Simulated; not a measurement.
Consider ZnSe.

```
Se Zn
1.0
     5.66760    0.00000    0.00000
     0.00000    0.00000   -5.66760
     0.00000    5.66760    0.00000
Se Zn
4 4
Cartesian
  4.2507 1.4169 -4.2507
  1.4169 4.2507 -4.2507
  1.4169 1.4169 -1.4169
  4.2507 4.2507 -1.4169
  2.8338 0.0000 -2.8338
  0.0000 2.8338 -2.8338
  0.0000 0.0000 0.0000
  2.8338 2.8338 0.0000
```

Space group F-43m.

All numbers below come from an electronic-structure code, Kohn-Sham DFT of a periodic cell, HSE03, built-in PAW.

Predict the valence pseudo-density and electron localisation function between the atoms.

Zn–Se (2.45 Å): ρ is about 0.47 e/Å³ halfway; the ELF is about 0.60 at the midpoint.

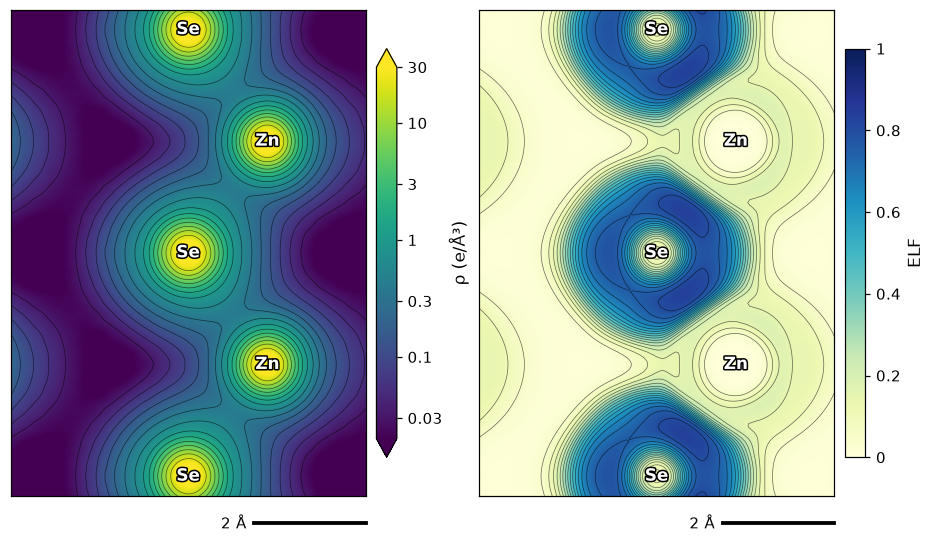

Computed valence pseudo-density and electron localisation function on the (101) plane of the conventional cell, in this order. 

Core electrons are frozen (PAW), and the valence fields are smoothed inside the atomic spheres.

The HSE03 band structure behind this (2 atoms in its input) took 4.6 min on 2 threads of Intel Xeon at 2.5 GHz (Skylake/Cascade Lake), with a peak memory of 0.75 GiB. The host was shared with other jobs. The program was a development build.
